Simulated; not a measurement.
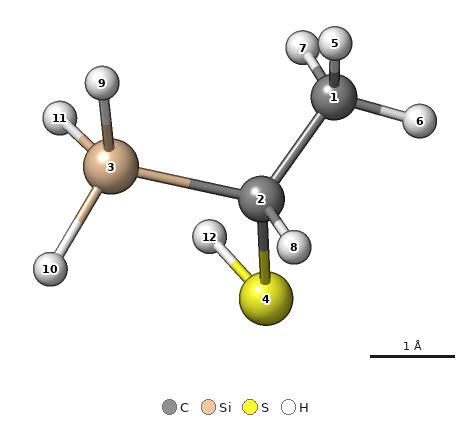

*The structure as given in the input (ball-and-stick view, seen at an oblique angle; atoms are numbered from 1 in the order of the input).*

# C$_{2}$H$_{8}$SSi: molecular dynamics

- system: C$_{2}$H$_{8}$SSi
- method: RKS revPBE-d3bjatm/def2-SVP

The geometry comes from this level: PBE0-D4/def2-TZVP. Figures and captions count atoms from 1; the log counts them from 0 in places.

**Input file**
```yaml
crystal:
  periodic: [false, false, false]
  atoms:
    - {symbol: C, position_ang: [-1.292585, 0.695364, -0.032764]}
    - {symbol: C, position_ang: [0.118182, 0.367173, -0.495351]}
    - {symbol: Si, position_ang: [1.218050, -0.383602, 0.838723]}
    - {symbol: S, position_ang: [0.159970, -0.723932, -1.951882]}
    - {symbol: H, position_ang: [-1.273533, 1.425563, 0.781840]}
    - {symbol: H, position_ang: [-1.888435, 1.105160, -0.851452]}
    - {symbol: H, position_ang: [-1.803581, -0.198957, 0.333381]}
    - {symbol: H, position_ang: [0.612598, 1.276167, -0.855295]}
    - {symbol: H, position_ang: [1.197651, 0.454590, 2.071781]}
    - {symbol: H, position_ang: [2.614629, -0.503511, 0.352692]}
    - {symbol: H, position_ang: [0.686484, -1.731952, 1.177936]}
    - {symbol: H, position_ang: [-0.272530, -1.837264, -1.335410]}
basis:
  gaussian: {orbitals: def2-SVP}
hamiltonian: {xc: {name: revPBE}, dispersion: d3bjatm}
md: {timestep: 2 fs, n_steps: 30, ensemble: nve, temperature: 1000, initial_velocities: maxwell_boltzmann, seed: 746}
```

Command:
```bash
dft run in.yaml --threads 4 --pin off --events-out ev --progress --plain --max-ram 10444MiB
```

**Log**
```
Functional definition: revPBE
  name "revPBE"
  cite "Zhang & Yang, Phys. Rev. Lett. 80, 890 (1998) doi:10.1103/PhysRevLett.80.890"
  cite "Perdew, Burke & Ernzerhof, Phys. Rev. Lett. 77, 3865 (1996) doi:10.1103/PhysRevLett.77.3865"
  parameter kappa = 1.245
  parameter beta = 0.06672455060314922
  exchange = pbe_x(kappa = kappa, mu = beta*pi^2/3)
  correlation = pbe_c(beta = beta)
1181 factors; their error is unknown
mean field evaluation 1: about -20897.7405 eV, gradient 5.5e1 eV
mean field evaluation 2: about -20882.1719 eV, gradient 9.1e1 eV
mean field evaluation 4: about -20905.4889 eV, gradient 6.0e0 eV
mean field evaluation 8: about -20905.5751 eV, gradient 6.2e-2 eV
mean field evaluation 16: about -20905.5007 eV, gradient 7.5e-5 eV
mean field -20905.50068676 eV, -768.2629799811 hartree, gradient 2.4e-5 eV, S^2 0.000000; 0 other end points of the search recorded, 0 dependent functions left out
the calculation of the forces begins
reference -20905.50073022 eV, -768.2629815784 hartree; 25, 25 occupied and 79, 79 virtual orbitals, 1181 factors
md step     0: t =     0.00 fs  T =  1000.0 K  F+E_penalty+E_count = -20906.22656475 eV  E_kin = 1.292600 eV  conserved = -20904.93396476 eV  (27 SCF iters)
these checks for a lower state are left out or cut short: starts, cluster_reference, orbital_swaps, neighbouring_geometries, increment
1181 factors; their error is unknown
mean field -20905.25896893 eV, -768.2540970146 hartree, gradient 2.6e-5 eV, S^2 0.000000; 0 other end points of the search recorded, 0 dependent functions left out
the calculation of the forces begins
reference -20905.25901197 eV, -768.2540985965 hartree; 25, 25 occupied and 79, 79 virtual orbitals, 1181 factors
md step     1: t =     2.00 fs  T =   850.1 K  F+E_penalty+E_count = -20905.97869341 eV  E_kin = 1.098850 eV  conserved = -20904.87984363 eV  (28 SCF iters, 5 dispersion substeps)
[... from here on the SCF iterations and repeated set-up lines of each step are left out, up to the last step ...]
md step     2: t =     4.00 fs  T =   574.8 K  F+E_penalty+E_count = -20905.58188124 eV  E_kin = 0.742976 eV  conserved = -20904.83890484 eV  (29 SCF iters, 5 dispersion substeps)
md step     3: t =     6.00 fs  T =   579.4 K  F+E_penalty+E_count = -20905.63535949 eV  E_kin = 0.748927 eV  conserved = -20904.88643236 eV  (29 SCF iters, 5 dispersion substeps)
md step     4: t =     8.00 fs  T =   543.4 K  F+E_penalty+E_count = -20905.56014960 eV  E_kin = 0.702412 eV  conserved = -20904.85773720 eV  (28 SCF iters, 5 dispersion substeps)
md step     5: t =    10.00 fs  T =   586.9 K  F+E_penalty+E_count = -20905.65900766 eV  E_kin = 0.758576 eV  conserved = -20904.90043136 eV  (28 SCF iters, 5 dispersion substeps)
md step     6: t =    12.00 fs  T =   587.3 K  F+E_penalty+E_count = -20905.63178100 eV  E_kin = 0.759137 eV  conserved = -20904.87264448 eV  (29 SCF iters, 5 dispersion substeps)
md step     7: t =    14.00 fs  T =   589.7 K  F+E_penalty+E_count = -20905.63155521 eV  E_kin = 0.762255 eV  conserved = -20904.86930039 eV  (28 SCF iters, 5 dispersion substeps)
md step     8: t =    16.00 fs  T =   687.5 K  F+E_penalty+E_count = -20905.78684964 eV  E_kin = 0.888633 eV  conserved = -20904.89821709 eV  (28 SCF iters, 5 dispersion substeps)
md step     9: t =    18.00 fs  T =   564.8 K  F+E_penalty+E_count = -20905.62740072 eV  E_kin = 0.730028 eV  conserved = -20904.89737309 eV  (28 SCF iters, 5 dispersion substeps)
md step    10: t =    20.00 fs  T =   396.3 K  F+E_penalty+E_count = -20905.35222749 eV  E_kin = 0.512309 eV  conserved = -20904.83991803 eV  (28 SCF iters, 5 dispersion substeps)
md step    11: t =    22.00 fs  T =   477.3 K  F+E_penalty+E_count = -20905.51114374 eV  E_kin = 0.617009 eV  conserved = -20904.89413487 eV  (28 SCF iters, 5 dispersion substeps)
md step    12: t =    24.00 fs  T =   449.6 K  F+E_penalty+E_count = -20905.44770408 eV  E_kin = 0.581194 eV  conserved = -20904.86650964 eV  (28 SCF iters, 5 dispersion substeps)
md step    13: t =    26.00 fs  T =   452.1 K  F+E_penalty+E_count = -20905.45460451 eV  E_kin = 0.584396 eV  conserved = -20904.87020832 eV  (28 SCF iters, 5 dispersion substeps)
md step    14: t =    28.00 fs  T =   493.6 K  F+E_penalty+E_count = -20905.53344170 eV  E_kin = 0.638003 eV  conserved = -20904.89543881 eV  (28 SCF iters, 5 dispersion substeps)
md step    15: t =    30.00 fs  T =   458.4 K  F+E_penalty+E_count = -20905.44141883 eV  E_kin = 0.592543 eV  conserved = -20904.84887615 eV  (28 SCF iters, 5 dispersion substeps)
md step    16: t =    32.00 fs  T =   510.0 K  F+E_penalty+E_count = -20905.56101608 eV  E_kin = 0.659250 eV  conserved = -20904.90176655 eV  (28 SCF iters, 5 dispersion substeps)
md step    17: t =    34.00 fs  T =   396.1 K  F+E_penalty+E_count = -20905.38403855 eV  E_kin = 0.511969 eV  conserved = -20904.87207003 eV  (29 SCF iters, 5 dispersion substeps)
md step    18: t =    36.00 fs  T =   307.2 K  F+E_penalty+E_count = -20905.23410873 eV  E_kin = 0.397024 eV  conserved = -20904.83708438 eV  (28 SCF iters, 5 dispersion substeps)
md step    19: t =    38.00 fs  T =   489.0 K  F+E_penalty+E_count = -20905.53005664 eV  E_kin = 0.632136 eV  conserved = -20904.89792080 eV  (30 SCF iters, 5 dispersion substeps)
md step    20: t =    40.00 fs  T =   487.3 K  F+E_penalty+E_count = -20905.51451217 eV  E_kin = 0.629913 eV  conserved = -20904.88459896 eV  (30 SCF iters, 5 dispersion substeps)
md step    21: t =    42.00 fs  T =   401.9 K  F+E_penalty+E_count = -20905.38408460 eV  E_kin = 0.519490 eV  conserved = -20904.86459471 eV  (28 SCF iters, 5 dispersion substeps)
md step    22: t =    44.00 fs  T =   469.9 K  F+E_penalty+E_count = -20905.49407803 eV  E_kin = 0.607413 eV  conserved = -20904.88666470 eV  (29 SCF iters, 5 dispersion substeps)
md step    23: t =    46.00 fs  T =   497.7 K  F+E_penalty+E_count = -20905.51705528 eV  E_kin = 0.643297 eV  conserved = -20904.87375830 eV  (28 SCF iters, 5 dispersion substeps)
md step    24: t =    48.00 fs  T =   538.6 K  F+E_penalty+E_count = -20905.57174205 eV  E_kin = 0.696150 eV  conserved = -20904.87559176 eV  (29 SCF iters, 5 dispersion substeps)
md step    25: t =    50.00 fs  T =   542.4 K  F+E_penalty+E_count = -20905.58486751 eV  E_kin = 0.701116 eV  conserved = -20904.88375138 eV  (29 SCF iters, 5 dispersion substeps)
md step    26: t =    52.00 fs  T =   578.5 K  F+E_penalty+E_count = -20905.60312457 eV  E_kin = 0.747784 eV  conserved = -20904.85534077 eV  (28 SCF iters, 5 dispersion substeps)
md step    27: t =    54.00 fs  T =   735.4 K  F+E_penalty+E_count = -20905.86155746 eV  E_kin = 0.950624 eV  conserved = -20904.91093314 eV  (28 SCF iters, 5 dispersion substeps)
md step    28: t =    56.00 fs  T =   627.0 K  F+E_penalty+E_count = -20905.68556561 eV  E_kin = 0.810472 eV  conserved = -20904.87509360 eV  (28 SCF iters, 5 dispersion substeps)
md step    29: t =    58.00 fs  T =   545.7 K  F+E_penalty+E_count = -20905.54995793 eV  E_kin = 0.705310 eV  conserved = -20904.84464801 eV  (28 SCF iters, 5 dispersion substeps)
these checks for a lower state are left out or cut short: starts, cluster_reference, orbital_swaps, neighbouring_geometries, increment
1181 factors; their error is unknown
mean field -20905.09326111 eV, -768.2480073646 hartree, gradient 1.8e-5 eV, S^2 0.000000; 0 other end points of the search recorded, 0 dependent functions left out
the calculation of the forces begins
reference -20905.09330646 eV, -768.2480090311 hartree; 25, 25 occupied and 79, 79 virtual orbitals, 1181 factors
1181 factors; their error is unknown
mean field evaluation 256: about -20905.1634 eV, gradient 1.4e0 eV
mean field -20905.09326111 eV, -768.2480073646 hartree, gradient 2.0e-5 eV, S^2 0.000000; 1 other end points of the search recorded, 0 dependent functions left out
the calculation of the forces begins
reference -20905.09330646 eV, -768.2480090311 hartree; 25, 25 occupied and 79, 79 virtual orbitals, 1181 factors
md step    30: t =    60.00 fs  T =   681.9 K  F+E_penalty+E_count = -20905.79204606 eV  E_kin = 0.881434 eV  conserved = -20904.91061252 eV  (27 SCF iters, 5 dispersion substeps)
```

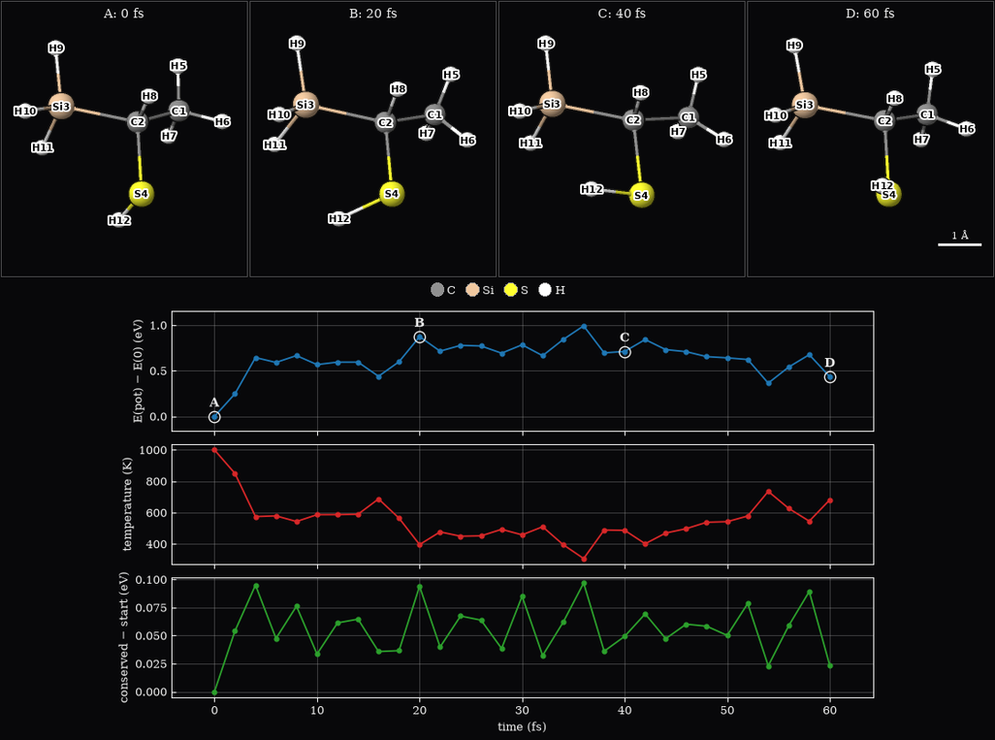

*Frames of the molecular dynamics (ball-and-stick, seen at a tilt) above the curves, on which the letters mark them.*

The trajectory kept here has 31 frames over 60 fs. The temperature starts at 1000 K, ranges from 307 to 1000 K and averages 517 K over the second half. The potential energy ends 0.435 eV above its first value. The conserved quantity stays within 0.097 eV. After an unweighted best fit of the last frame on the first, the root-mean-square displacement is 0.64 Å, and H12 has moved furthest (1.81 Å).

```
Total energy: -20905.79209141 eV, -768.2736889044 hartree
Atom 0 at    -1.288573     0.731875    -0.123740 Å, force    -1.123670     0.293101    -0.212356 eV/Å
Atom 1 at     0.112742     0.392465    -0.476852 Å, force     2.266936    -0.963598    -0.092606 eV/Å
Atom 2 at     1.239686    -0.424647     0.910559 Å, force    -1.006681     0.558494    -0.510909 eV/Å
Atom 3 at     0.086687    -0.761299    -1.931512 Å, force    -0.871822    -1.241118    -0.013009 eV/Å
Atom 4 at    -1.272870     1.599568     0.540970 Å, force    -0.263310     0.262003     0.621046 eV/Å
Atom 5 at    -1.701618     1.080897    -1.078164 Å, force    -0.788381     0.182035    -0.186824 eV/Å
Atom 6 at    -1.969057    -0.089861     0.279484 Å, force     0.895125     0.557770    -0.250422 eV/Å
Atom 7 at     0.718073     1.213516    -0.958377 Å, force    -0.624324     0.150086     0.886304 eV/Å
Atom 8 at     1.463903     0.457128     2.080580 Å, force    -0.047950     0.371795     0.382367 eV/Å
Atom 9 at     2.503578    -0.632769     0.265200 Å, force     1.296638    -0.212081    -0.543575 eV/Å
Atom 10 at     0.756068    -1.729335     1.407073 Å, force    -0.380669    -0.371319     0.056444 eV/Å
Atom 11 at     1.120213    -0.313684    -2.647079 Å, force     0.648107     0.412832    -0.136460 eV/Å
Dipole moment:     0.029967     0.299305     0.004000 e Å
```

**Trajectory as extended XYZ (Å, eV, eV/Å), 8 of the 31 frames kept, from step=0 to step=30**
```
12
Properties=species:S:1:pos:R:3:forces:R:3 step=0 time_fs=0.0 energy=-20906.22657 temperature=1000.0
C    -1.2926    0.6954   -0.0328    0.1177   0.0189  -0.0125
C     0.1182    0.3672   -0.4954   -0.1629  -0.0731   0.1754
Si    1.2181   -0.3836    0.8387    0.1422  -0.0154   0.1303
S     0.1600   -0.7239   -1.9519    0.2185   0.0483  -0.8328
H    -1.2735    1.4256    0.7818   -0.0123   0.3688   0.4129
H    -1.8884    1.1052   -0.8515   -0.3162   0.2114  -0.4165
H    -1.8036   -0.1990    0.3334   -0.2683  -0.4509   0.1902
H     0.6126    1.2762   -0.8553    0.2622   0.4482  -0.1683
H     1.1977    0.4546    2.0718    0.0056   0.1777   0.2897
H     2.6146   -0.5035    0.3527    0.3143  -0.0325  -0.0996
H     0.6865   -1.7320    1.1779   -0.1165  -0.2906   0.0769
H    -0.2725   -1.8373   -1.3354   -0.1843  -0.4108   0.2541
12
Properties=species:S:1:pos:R:3:forces:R:3 step=4 time_fs=8.0 energy=-20905.56015 temperature=543.4
C    -1.3549    0.7100   -0.1269    3.0335  -1.7278   1.6047
C     0.1423    0.3256   -0.4334   -1.4217   0.3041  -1.3016
Si    1.2408   -0.3958    0.8639    1.2074  -0.7326   0.2948
S     0.1263   -0.6979   -1.9550    0.4179  -1.3744   0.2964
H    -1.2893    1.5035    0.5526   -0.2913   1.8695   1.7278
H    -1.9254    1.0108   -0.9347   -1.3070   0.6432  -2.4666
H    -1.8241   -0.1426    0.3897   -0.1879  -0.1727  -0.0569
H     0.8844    1.0645   -0.7886   -0.6894   1.2251   0.1086
H     1.3412    0.5017    2.0933   -0.0768  -0.2593  -0.1987
H     2.6211   -0.4431    0.1347   -0.6522  -0.0713   0.6197
H     0.7955   -1.8170    1.2083    0.1253   0.3246   0.0953
H     0.1638   -1.8540   -1.1984   -0.1579  -0.0285  -0.7234
12
Properties=species:S:1:pos:R:3:forces:R:3 step=9 time_fs=18.0 energy=-20905.62740 temperature=564.8
C    -1.3540    0.7566   -0.1855   -0.0164  -2.1589   1.4984
C     0.1003    0.3230   -0.4316    0.0187   1.0768   0.6611
Si    1.2857   -0.4260    0.9052    0.9750  -0.1745  -1.0862
S     0.0931   -0.6944   -1.9557    0.9350  -1.3651   0.0495
H    -1.5221    1.6597    0.3717    0.2676   1.0865   0.6429
H    -1.8256    0.8364   -1.1296   -0.8901   0.4276  -1.5873
H    -1.9246   -0.0468    0.3421    0.0583   0.0892  -0.0748
H     0.5905    1.3301   -0.5974    0.4052  -0.7273  -0.4813
H     1.4660    0.4721    2.1065   -0.1054  -0.0645  -0.0750
H     2.6470   -0.4346    0.0363   -1.0750  -0.1219   1.0043
H     0.9594   -1.8641    1.3569    0.0072   0.5721  -0.2206
H     0.6691   -1.9252   -1.4811   -0.5800   1.3599  -0.3311
12
Properties=species:S:1:pos:R:3:forces:R:3 step=13 time_fs=26.0 energy=-20905.45460 temperature=452.1
C    -1.3792    0.7608   -0.2045   -2.4270   0.6936  -0.5376
C     0.0584    0.3622   -0.4084    1.9926   0.3813   0.0566
Si    1.3274   -0.4484    0.9242   -1.9176   1.3413  -0.0185
S     0.0773   -0.7045   -1.9607   -0.4577   0.3204  -0.3408
H    -1.5387    1.8400    0.2476    0.4186  -1.8341  -0.4356
H    -1.7892    0.8290   -1.3019    0.1290   0.1409   1.5947
H    -2.0609   -0.0083    0.3138    0.8187   0.8126  -0.3816
H     0.5372    1.3691   -0.7150    0.1028  -1.2524   0.2971
H     1.4970    0.4394    2.1210   -0.0710   0.1406   0.0813
H     2.5712   -0.5115    0.2416    1.4841  -0.0677  -0.8637
H     1.0260   -1.7940    1.4266   -0.4335  -0.6184   0.0483
H     0.9564   -1.7073   -1.7477    0.3610  -0.0581   0.4999
12
Properties=species:S:1:pos:R:3:forces:R:3 step=17 time_fs=34.0 energy=-20905.38404 temperature=396.1
C    -1.4507    0.7598   -0.2383    1.1378   2.3689  -0.2741
C     0.0840    0.3836   -0.3750   -0.0141  -1.7556  -1.0278
Si    1.3448   -0.4511    0.9356    0.0278  -0.2327  -0.3438
S     0.0611   -0.7143   -1.9704    0.0892  -0.2896   0.5085
H    -1.4138    1.8240    0.2497   -0.5282  -1.5120  -0.4063
H    -1.9179    0.9380   -1.3006    0.7009  -0.4294   1.5517
H    -2.0823    0.0634    0.3556    0.3052   0.0454  -0.1462
H     0.7297    1.1608   -0.8008   -0.3019   0.9762   0.3069
H     1.4879    0.4579    2.1501    0.0080  -0.1284  -0.2351
H     2.8265   -0.6137    0.2635   -1.5935   0.2489   0.4926
H     0.9080   -1.8523    1.4467    0.1404   0.6847  -0.3611
H     1.2394   -1.3773   -1.7847    0.0286   0.0237  -0.0653
12
Properties=species:S:1:pos:R:3:forces:R:3 step=21 time_fs=42.0 energy=-20905.38409 temperature=401.9
C    -1.4482    0.7984   -0.2484    3.0747  -0.7895   0.7219
C     0.1209    0.3448   -0.3943   -1.5409   0.0747  -0.6722
Si    1.3487   -0.4506    0.9407   -3.2290   0.9637   0.1699
S     0.0497   -0.7312   -1.9698    2.1750   0.0794   1.0101
H    -1.5242    1.6816    0.3410    0.1091   1.6035   0.5965
H    -1.9642    0.9218   -1.1804   -0.1909   0.1859  -1.2071
H    -1.9740    0.0991    0.3398   -1.0117  -1.7075   0.8575
H     0.6738    1.2518   -0.6637    0.1637   0.5011  -0.4139
H     1.4815    0.4570    2.1149    0.0239   0.1861   0.2506
H     2.6047   -0.6135    0.3568    2.0521  -0.2142  -1.1334
H     0.7986   -1.7377    1.3439   -0.1920  -0.8180   0.3635
H     1.4685   -0.9330   -1.8816   -1.4339  -0.0652  -0.5433
12
Properties=species:S:1:pos:R:3:forces:R:3 step=26 time_fs=52.0 energy=-20905.60313 temperature=578.5
C    -1.3552    0.7896   -0.1734    1.6887  -1.9186  -0.7622
C     0.1010    0.3421   -0.4632    0.4176   0.6120   1.1478
Si    1.2968   -0.4381    0.9372    0.0777  -0.1149  -1.1633
S     0.0648   -0.7477   -1.9475    0.4612  -0.0450  -0.1750
H    -1.4986    1.6723    0.3664    0.1142   1.8316   1.5942
H    -1.7768    0.9499   -1.1287   -0.9114   0.4976  -1.7776
H    -1.8967   -0.0242    0.2211   -1.2385  -1.3519   1.1179
H     0.5547    1.3121   -0.6972    0.7415   0.2033  -0.5496
H     1.4881    0.5032    2.1397   -0.0692  -0.3373  -0.3650
H     2.7216   -0.6376    0.1797   -1.3286   0.1489   0.8289
H     0.7016   -1.8001    1.3565    0.3755   0.5596  -0.0552
H     1.3642   -0.5347   -2.3526   -0.3288  -0.0851   0.1591
12
Properties=species:S:1:pos:R:3:forces:R:3 step=30 time_fs=60.0 energy=-20905.79205 temperature=681.9
C    -1.2886    0.7319   -0.1237   -1.1237   0.2931  -0.2124
C     0.1127    0.3925   -0.4769    2.2669  -0.9636  -0.0926
Si    1.2397   -0.4246    0.9106   -1.0067   0.5585  -0.5109
S     0.0867   -0.7613   -1.9315   -0.8718  -1.2411  -0.0130
H    -1.2729    1.5996    0.5410   -0.2633   0.2620   0.6210
H    -1.7016    1.0809   -1.0782   -0.7884   0.1820  -0.1868
H    -1.9691   -0.0899    0.2795    0.8951   0.5578  -0.2504
H     0.7181    1.2135   -0.9584   -0.6243   0.1501   0.8863
H     1.4639    0.4571    2.0806   -0.0479   0.3718   0.3824
H     2.5036   -0.6328    0.2652    1.2966  -0.2121  -0.5436
H     0.7561   -1.7293    1.4071   -0.3807  -0.3713   0.0564
H     1.1202   -0.3137   -2.6471    0.6481   0.4128  -0.1365
```

**Key numbers**

- outcome: finished
- mean temperature over the second half: 517 K
- trajectory: 30 steps, 60 fs
- ensemble: nve
- temperature in the input: 1000 K
- time step: 2 fs
- potential energy (last step): −20905.7921 eV
- mean-field energy (last step): −20905.0933 eV
- dispersion energy (last step): −0.6988 eV
- SCF solution under orbital rotations (last step): stable
- largest force (length of the vector) (last step): 2.465 eV/Å
- dipole moment (last step): 1.44 D
- hardware: 4 threads of Arm Neoverse V2, 23 GiB of memory available, shared host
- wall time: 31 s (CPU time 1.9 min)
- peak memory: 0.14 GiB

**Notes**

So short a trajectory is not equilibrated.
